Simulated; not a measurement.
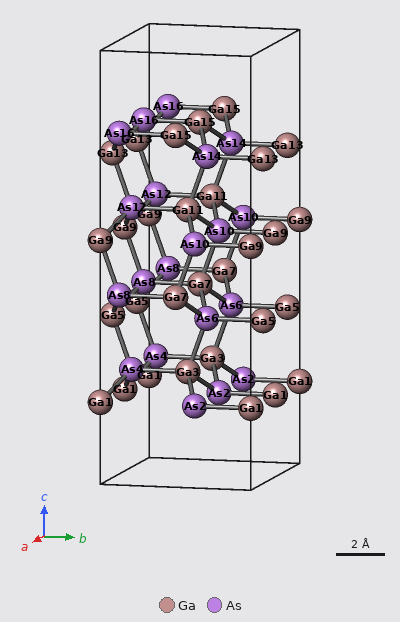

Fig. 1: The starting structure (ball-and-stick view of the 2 × 1 repeat of the cell, with the vacuum cut short, seen slightly off an axis; atoms are numbered from 1 in the order of the input).

**GaAs: geometry relaxation (part 1 of 3)**

- system: GaAs (slab, 16 atoms in the cell)
- method: DFT PBEsol, scalar-relativistic, plane waves, PAW, no spin polarisation

The structure derives from a Materials Project entry. Figures and captions count atoms from 1; the log counts them from 0 in places.

**Input**
```yaml
crystal:
  lattice:
    - [3.989078092, 0.0, 0.0]
    - [0.0, 6.5763360088, 0.0]
    - [0.0, 0.0, 26.5154765511]
  atoms:
    - { symbol: Ga, position: [0.0, 6.8259e-06, 0.2828536755] }
    - { symbol: As, position: [0.0, 0.6259931741, 0.2828536755] }
    - { symbol: Ga, position: [0.5, 0.5000068259, 0.3262829404] }
    - { symbol: As, position: [0.5, 0.1259931741, 0.3262829404] }
    - { symbol: Ga, position: [0.5, 6.8259e-06, 0.4131414702] }
    - { symbol: As, position: [0.5, 0.6259931741, 0.4131414702] }
    - { symbol: Ga, position: [0.0, 0.5000068259, 0.4565707351] }
    - { symbol: As, position: [0.0, 0.1259931741, 0.4565707351] }
    - { symbol: Ga, position: [0.0, 6.8259e-06, 0.5434292649] }
    - { symbol: As, position: [0.0, 0.6259931741, 0.5434292649] }
    - { symbol: Ga, position: [0.5, 0.5000068259, 0.5868585298] }
    - { symbol: As, position: [0.5, 0.1259931741, 0.5868585298] }
    - { symbol: Ga, position: [0.5, 6.8259e-06, 0.6737170596] }
    - { symbol: As, position: [0.5, 0.6259931741, 0.6737170596] }
    - { symbol: Ga, position: [0.0, 0.5000068259, 0.7171463245] }
    - { symbol: As, position: [0.0, 0.1259931741, 0.7171463245] }
basis:
  ecutwfc: 420
kpoints:
  mp_grid: { grid: [9, 6, 1] }
hamiltonian:
  xc: pbesol
scf:
  occupations: { method: gaussian, width: 0.05 }
output:
  forces: true
  eigenvalues: true
relax:
  adjacent_minimum: "off"
  f_tol: 0.02
  max_steps: 60
efield:
  axis: 3
  dipole_correction: true
```

Hardware: 2 threads of Arm Neoverse V2, 24 GiB of memory available, shared host.

Run as:
```bash
dft run input.yaml --threads 2 --pin off --max-ram 5120MiB --backend cpu --events-out ev --progress --plain --runs-dir out
```

**What the program printed**
```
Engine: dft, aarch64-unknown-linux-gnu
Pseudopotentials: kind: paw
Pseudopotential: Ga, paw, valence charge 13, recommended cutoff 420 eV (normal), Ga.paw
Pseudopotential: As, paw, valence charge 15, recommended cutoff 420 eV (normal), As.paw
Functional definition: PBEsol
  exchange = pbesol_x
  correlation = pbesol_c
Crystal: 16 atoms, lattice volume = 695.594 Å³
Basis set: ecut = 420 eV, 13601 PW (Γ), exchange–correlation on 54×90×360 points (8 copies of the dense FFT grid, shifted against one another)
Bands: 135, of which v1, the nominal top of the filled ones, is band 112 counted from 1 (111 counted from 0)
Symmetry: 2 space group operations
k-points: 20 of 54 (time reversal used)
Non-local potential: Ga, projectors of the file, l = 0: 2, l = 1: 2, l = 2: 3, l = 3: 1
Non-local potential: As, projectors of the file, l = 0: 2, l = 1: 2, l = 2: 3, l = 3: 1
PAW form: soft (Blöchl's): semilocal exchange-correlation on the pseudo side does not see the compensation charge
PAW frozen core: Ga, regenerated for the run's functional, and the local potential with it (the file was generated under x = pbe(κ = 0.804, μ = 0.2195149727645171), c = pbe(β = 0.06672455060314922))
PAW frozen core: As, regenerated for the run's functional, and the local potential with it (the file was generated under x = pbe(κ = 0.804, μ = 0.2195149727645171), c = pbe(β = 0.06672455060314922))
PAW one-centre angular grid: Ga, 590 points (default); XC on 64 Gauss nodes
PAW one-centre angular grid: As, 590 points (default); XC on 64 Gauss nodes
Initial density: superposition of atomic densities (neutral atoms: chi_scale 0, normalization atom), corrected by the library's trained network
Initial wavefunctions: pseudopotential atomic-orbital guess
Functional: x = pbesol(κ = 0.804, μ = 0.12345679012345678), c = pbesol(β = 0.046)
SCF iter   1: F=—  HF=-68451.400920 eV  |F-HF|=—  |Δ(HF+E_count)|=         —  Δρ=2.41e-3  dr2=8.84e-2  ethr=1.77e-3  p=0.000 e·Å  D=5.65e-14 V/Å  ΔV_dip=-0.00 eV  dr2_dipole=3.51e-8  V_vac-E_F(+/−)=4.57/4.57 eV  ⟨swp⟩=6.0  Hψ=9783  notcnv=0  defer=132
efield: sawtooth ramp at fractional position 0.9500 (placed from the atoms, in the widest stretch of the axis that holds none; the zero of the levels goes with the place), width 0.1000; the density the first Hamiltonian is built on has a dipole p = 0.000 e·Å; the dipole correction subtracts the counter field D = 5.65e-14 V/Å, which shifts the + side's vacuum level by -0.00 eV against the − side's; the planar-averaged density in the ramp window peaks in size at 2.0e-5 e/Å³
preconditioner: auto → LDOS  [insulator: Δε(μ)=0.051 eV  Ē_g=14.119 eV  σ=0.050 eV  W_gap=0.53  n_scr=144 (ndim 8)  ℏωp=16.9 eV  f_vac=0.463  D(μ)=0.68/eV (n_scr^D=2)  ε∞_Penn≈2.4  β→1.0]
SCF iter   2: F=—  HF=-68451.390302 eV  |F-HF|=—  |Δ(HF+E_count)|=   1.06e-2  Δρ=1.69e-3  dr2=6.11e-2  ethr=3.94e-5  p=-0.000 e·Å  D=-1.03e-5 V/Å  ΔV_dip=0.00 eV  dr2_dipole=3.66e-8  V_vac-E_F(+/−)=4.64/4.64 eV  ⟨swp⟩=2.8  Hψ=5546  notcnv=0  defer=328
SCF iter   3: F=—  HF=-68451.371534 eV  |F-HF|=—  |Δ(HF+E_count)|=   1.88e-2  Δρ=4.23e-4  dr2=4.30e-3  ethr=2.73e-5  p=-0.000 e·Å  D=-4.55e-6 V/Å  ΔV_dip=0.00 eV  dr2_dipole=8.03e-9  V_vac-E_F(+/−)=4.62/4.62 eV  ⟨swp⟩=2.0  Hψ=4744  notcnv=0  defer=328
SCF iter   4: F=—  HF=-68451.370619 eV  |F-HF|=—  |Δ(HF+E_count)|=   9.15e-4  Δρ=1.42e-4  dr2=3.16e-4  ethr=1.92e-6  p=-0.000 e·Å  D=-6.82e-7 V/Å  ΔV_dip=0.00 eV  dr2_dipole=2.22e-9  V_vac-E_F(+/−)=4.62/4.62 eV  ⟨swp⟩=2.0  Hψ=3974  notcnv=0  defer=328
SCF iter   5: F=—  HF=-68451.370575 eV  |F-HF|=—  |Δ(HF+E_count)|=   4.43e-5  Δρ=3.89e-5  dr2=1.79e-5  ethr=1.41e-7  p=-0.000 e·Å  D=-1.19e-6 V/Å  ΔV_dip=0.00 eV  dr2_dipole=8.66e-10  V_vac-E_F(+/−)=4.62/4.62 eV  ⟨swp⟩=2.3  Hψ=4757  notcnv=0  defer=328
iter 6 did not close the SCF: its close was put off until two iterations running show no level that it waits for move by more than its bar (scf_convergence_deferred on its scf_iter line)
SCF iter   6: F=-68451.370579 eV  HF=-68451.370579 eV  |F-HF|=4.30e-7  |Δ(HF+E_count)|=   4.16e-6  Δρ=1.34e-5  dr2=3.28e-6  ethr=4.46e-9  p=-0.000 e·Å  D=-9.92e-7 V/Å  ΔV_dip=0.00 eV  dr2_dipole=6.37e-10  V_vac-E_F(+/−)=4.62/4.62 eV  ⟨swp⟩=12.8  Hψ=13605  notcnv=0
iter 7 did not close the SCF: its close was put off until two iterations running show no level that it waits for move by more than its bar (scf_convergence_deferred on its scf_iter line)
SCF iter   7: F=-68451.370581 eV  HF=-68451.370580 eV  |F-HF|=7.91e-8  |Δ(HF+E_count)|=   1.21e-6  Δρ=5.33e-6  dr2=4.10e-7  ethr=1.47e-9  p=-0.000 e·Å  D=-5.47e-7 V/Å  ΔV_dip=0.00 eV  dr2_dipole=1.78e-10  V_vac-E_F(+/−)=4.62/4.62 eV  ⟨swp⟩=5.5  Hψ=9840  notcnv=0
SCF iter   8: F=-68451.370581 eV  HF=-68451.370581 eV  |F-HF|=7.43e-8  |Δ(HF+E_count)|=   2.23e-7  Δρ=2.11e-6  dr2=4.89e-8  ethr=1.83e-10  p=-0.000 e·Å  D=-4.16e-7 V/Å  ΔV_dip=0.00 eV  dr2_dipole=1.16e-10  V_vac-E_F(+/−)=4.62/4.62 eV  ⟨swp⟩=4.5  Hψ=7840  notcnv=0
SCF 1 converged in 8 iterations: F = -68451.370581 eV  dr2 = 4.89e-8
  greatest PAW one-centre occupation: 0.999 electrons in one spin orbital (limit 2), on the As atom at site 1 (counted from 0), in its partial waves of l = 2
relax step   1: F+E_penalty+E_count = -68451.37058075 eV  Δ(F+E_penalty+E_count) = +0.000e0 eV  max|allowed force component| = 1.121e0 eV/Å  Δτ_max = 0.0000 Å  (8 SCF iters, dr2 threshold 1.00e-5 eV, accepted)
Initial density: handed on by an earlier stage of this run
Initial wavefunctions: those handed on with the density
iter 1 solved again at ethr=3.98e-5 eV; its pass at ethr=3.10e-3 eV (dr2=8.93e-2 eV) is discarded
SCF iter   1: F=—  HF=-68452.213801 eV  |F-HF|=—  |Δ(HF+E_count)|=         —  Δρ=4.93e-3  dr2=8.99e-2  ethr=3.98e-5  p=-0.000 e·Å  D=-4.16e-7 V/Å  ΔV_dip=0.00 eV  dr2_dipole=6.09e-11  V_vac-E_F(+/−)=4.54/4.54 eV  ⟨swp⟩=1.1  Hψ=8381  notcnv=0  defer=315
efield: sawtooth ramp at fractional position 0.9500 (handed on by an earlier solve), width 0.1000; the density the first Hamiltonian is built on has a dipole p = -0.000 e·Å; the dipole correction subtracts the counter field D = -4.16e-7 V/Å, which shifts the + side's vacuum level by +0.00 eV against the − side's; the planar-averaged density in the ramp window peaks in size at 6.0e-6 e/Å³
preconditioner: auto → Resta (q_TF=auto, 2.259 Å⁻¹)  ε∞=2.4  [insulator: Δε(μ)=0.346 eV  Ē_g=14.186 eV  σ=0.050 eV  W_gap=1.00  n_scr=144 (ndim 8)  ℏωp=16.9 eV  f_vac=0.463  D(μ)=0.00/eV (n_scr^D=0)  ε∞_Penn≈2.4  vacuum switching on, ρ_ref=1.5e-2 e/Å³]
SCF iter   2: F=—  HF=-68452.197888 eV  |F-HF|=—  |Δ(HF+E_count)|=   1.59e-2  Δρ=2.40e-3  dr2=2.30e-2  ethr=3.98e-5  p=-0.000 e·Å  D=-6.79e-7 V/Å  ΔV_dip=0.00 eV  dr2_dipole=3.82e-11  V_vac-E_F(+/−)=4.51/4.51 eV  ⟨swp⟩=2.0  Hψ=3018  notcnv=0  defer=315
SCF iter   3: F=—  HF=-68452.197831 eV  |F-HF|=—  |Δ(HF+E_count)|=   5.65e-5  Δρ=8.55e-4  dr2=1.98e-2  ethr=1.03e-5  p=0.000 e·Å  D=3.07e-7 V/Å  ΔV_dip=-0.00 eV  dr2_dipole=9.92e-11  V_vac-E_F(+/−)=4.61/4.61 eV  ⟨swp⟩=2.0  Hψ=3117  notcnv=0  defer=318
SCF iter   4: F=—  HF=-68452.196069 eV  |F-HF|=—  |Δ(HF+E_count)|=   1.76e-3  Δρ=2.55e-4  dr2=1.14e-3  ethr=8.85e-6  p=-0.000 e·Å  D=-6.57e-7 V/Å  ΔV_dip=0.00 eV  dr2_dipole=9.80e-11  V_vac-E_F(+/−)=4.56/4.56 eV  ⟨swp⟩=2.0  Hψ=2775  notcnv=0  defer=319
SCF iter   5: F=-68452.196037 eV  HF=-68452.196041 eV  |F-HF|=4.19e-6  |Δ(HF+E_count)|=   2.84e-5  Δρ=7.42e-5  dr2=4.60e-5  ethr=3.51e-8  p=0.000 e·Å  D=1.04e-6 V/Å  ΔV_dip=-0.00 eV  dr2_dipole=4.49e-10  V_vac-E_F(+/−)=4.57/4.57 eV  ⟨swp⟩=10.8  Hψ=15315  notcnv=0
SCF 2 converged in 5 iterations: F = -68452.196037 eV  dr2 = 4.60e-5
relax step   2: F+E_penalty+E_count = -68452.19603667 eV  Δ(F+E_penalty+E_count) = -8.255e-1 eV  max|allowed force component| = 8.782e-1 eV/Å  Δτ_max = 0.1948 Å  (5 SCF iters, dr2 threshold 7.86e-5 eV, accepted)
SCF iter   1: F=—  HF=-68452.656879 eV  |F-HF|=—  |Δ(HF+E_count)|=         —  Δρ=4.56e-3  dr2=7.03e-2  ethr=3.47e-4  p=0.000 e·Å  D=1.04e-6 V/Å  ΔV_dip=-0.00 eV  dr2_dipole=4.64e-10  V_vac-E_F(+/−)=4.44/4.44 eV  ⟨swp⟩=4.0  Hψ=6428  notcnv=0  defer=313
efield: sawtooth ramp at fractional position 0.9500 (handed on by an earlier solve), width 0.1000; the density the first Hamiltonian is built on has a dipole p = 0.000 e·Å; the dipole correction subtracts the counter field D = 1.04e-6 V/Å, which shifts the + side's vacuum level by -0.00 eV against the − side's; the planar-averaged density in the ramp window peaks in size at 1.8e-6 e/Å³
preconditioner: auto → Resta (q_TF=auto, 2.259 Å⁻¹)  ε∞=2.4  [insulator: Δε(μ)=0.575 eV  Ē_g=14.193 eV  σ=0.050 eV  W_gap=1.00  n_scr=144 (ndim 8)  ℏωp=16.9 eV  f_vac=0.466  D(μ)=0.00/eV (n_scr^D=0)  ε∞_Penn≈2.4  vacuum switching on, ρ_ref=1.5e-2 e/Å³]
SCF iter   2: F=—  HF=-68452.646651 eV  |F-HF|=—  |Δ(HF+E_count)|=   1.02e-2  Δρ=2.27e-3  dr2=1.65e-2  ethr=3.14e-5  p=-0.000 e·Å  D=-8.36e-8 V/Å  ΔV_dip=0.00 eV  dr2_dipole=4.66e-11  V_vac-E_F(+/−)=4.47/4.47 eV  ⟨swp⟩=2.0  Hψ=3467  notcnv=0  defer=321
SCF iter   3: F=—  HF=-68452.647036 eV  |F-HF|=—  |Δ(HF+E_count)|=   3.85e-4  Δρ=3.78e-4  dr2=4.73e-3  ethr=7.36e-6  p=0.000 e·Å  D=5.46e-6 V/Å  ΔV_dip=-0.00 eV  dr2_dipole=9.43e-9  V_vac-E_F(+/−)=4.53/4.53 eV  ⟨swp⟩=2.0  Hψ=3875  notcnv=0  defer=321
SCF iter   4: F=—  HF=-68452.646515 eV  |F-HF|=—  |Δ(HF+E_count)|=   5.21e-4  Δρ=1.79e-4  dr2=1.59e-3  ethr=2.11e-6  p=-0.000 e·Å  D=-7.25e-6 V/Å  ΔV_dip=0.00 eV  dr2_dipole=1.52e-8  V_vac-E_F(+/−)=4.49/4.49 eV  ⟨swp⟩=2.0  Hψ=3921  notcnv=0  defer=321
SCF iter   5: F=—  HF=-68452.646411 eV  |F-HF|=—  |Δ(HF+E_count)|=   1.04e-4  Δρ=8.58e-5  dr2=5.00e-5  ethr=7.10e-7  p=0.000 e·Å  D=5.78e-6 V/Å  ΔV_dip=-0.00 eV  dr2_dipole=9.97e-9  V_vac-E_F(+/−)=4.51/4.51 eV  ⟨swp⟩=2.0  Hψ=2781  notcnv=0  defer=321
SCF iter   6: F=-68452.646421 eV  HF=-68452.646418 eV  |F-HF|=2.34e-6  |Δ(HF+E_count)|=   7.65e-6  Δρ=3.13e-5  dr2=6.69e-6  ethr=2.15e-8  p=-0.000 e·Å  D=-1.20e-5 V/Å  ΔV_dip=0.00 eV  dr2_dipole=4.17e-8  V_vac-E_F(+/−)=4.51/4.51 eV  ⟨swp⟩=12.9  Hψ=12459  notcnv=0
SCF 3 converged in 6 iterations: F = -68452.646421 eV  dr2 = 6.69e-6
  greatest PAW one-centre occupation: 0.999 electrons in one spin orbital (limit 2), on the As atom at site 15 (counted from 0), in its partial waves of l = 2
relax step   3: F+E_penalty+E_count = -68452.64642052 eV  Δ(F+E_penalty+E_count) = -4.504e-1 eV  max|allowed force component| = 4.486e-1 eV/Å  Δτ_max = 0.1949 Å  (6 SCF iters, dr2 threshold 4.82e-5 eV, accepted)
SCF iter   1: F=—  HF=-68452.771498 eV  |F-HF|=—  |Δ(HF+E_count)|=         —  Δρ=5.14e-3  dr2=1.06e-1  ethr=3.18e-4  p=-0.000 e·Å  D=-1.20e-5 V/Å  ΔV_dip=0.00 eV  dr2_dipole=5.18e-8  V_vac-E_F(+/−)=4.44/4.44 eV  ⟨swp⟩=4.0  Hψ=6295  notcnv=0  defer=313
efield: sawtooth ramp at fractional position 0.9500 (handed on by an earlier solve), width 0.1000; the density the first Hamiltonian is built on has a dipole p = -0.000 e·Å; the dipole correction subtracts the counter field D = -1.20e-5 V/Å, which shifts the + side's vacuum level by +0.00 eV against the − side's; the planar-averaged density in the ramp window peaks in size at 4.2e-6 e/Å³
preconditioner: auto → Resta (q_TF=auto, 2.259 Å⁻¹)  ε∞=2.4  [insulator: Δε(μ)=0.805 eV  Ē_g=14.211 eV  σ=0.050 eV  W_gap=1.00  n_scr=144 (ndim 8)  ℏωp=16.9 eV  f_vac=0.469  D(μ)=0.00/eV (n_scr^D=0)  ε∞_Penn≈2.4  vacuum switching on, ρ_ref=1.5e-2 e/Å³]
SCF iter   2: F=—  HF=-68452.759220 eV  |F-HF|=—  |Δ(HF+E_count)|=   1.23e-2  Δρ=2.64e-3  dr2=3.78e-2  ethr=4.73e-5  p=0.000 e·Å  D=2.26e-5 V/Å  ΔV_dip=-0.00 eV  dr2_dipole=1.26e-7  V_vac-E_F(+/−)=4.35/4.36 eV  ⟨swp⟩=2.0  Hψ=3299  notcnv=0  defer=319
SCF iter   3: F=—  HF=-68452.759284 eV  |F-HF|=—  |Δ(HF+E_count)|=   6.36e-5  Δρ=1.13e-3  dr2=2.86e-2  ethr=1.69e-5  p=-0.000 e·Å  D=-4.48e-5 V/Å  ΔV_dip=0.00 eV  dr2_dipole=6.07e-7  V_vac-E_F(+/−)=4.49/4.49 eV  ⟨swp⟩=2.0  Hψ=2941  notcnv=0  defer=319
SCF iter   4: F=—  HF=-68452.756778 eV  |F-HF|=—  |Δ(HF+E_count)|=   2.51e-3  Δρ=1.96e-4  dr2=4.91e-4  ethr=1.28e-5  p=0.000 e·Å  D=5.32e-5 V/Å  ΔV_dip=-0.00 eV  dr2_dipole=7.47e-7  V_vac-E_F(+/−)=4.44/4.44 eV  ⟨swp⟩=2.0  Hψ=2825  notcnv=0  defer=319
SCF iter   5: F=-68452.756806 eV  HF=-68452.756831 eV  |F-HF|=2.48e-5  |Δ(HF+E_count)|=   5.27e-5  Δρ=7.78e-5  dr2=4.07e-5  ethr=2.34e-8  p=-0.001 e·Å  D=-1.37e-4 V/Å  ΔV_dip=0.00 eV  dr2_dipole=5.33e-6  V_vac-E_F(+/−)=4.45/4.45 eV  ⟨swp⟩=11.1  Hψ=14795  notcnv=0
SCF 4 converged in 5 iterations: F = -68452.756806 eV  dr2 = 4.07e-5
relax step   4: F+E_penalty+E_count = -68452.75680588 eV  Δ(F+E_penalty+E_count) = -1.104e-1 eV  max|allowed force component| = 2.503e-1 eV/Å  Δτ_max = 0.1843 Å  (5 SCF iters, dr2 threshold 5.25e-5 eV, accepted)
```

The PBEsol relaxation behind this (16 atoms in its input) took 14 min (wall time) on 2 threads of Arm Neoverse V2. The machine was shared, and the program was a development build.
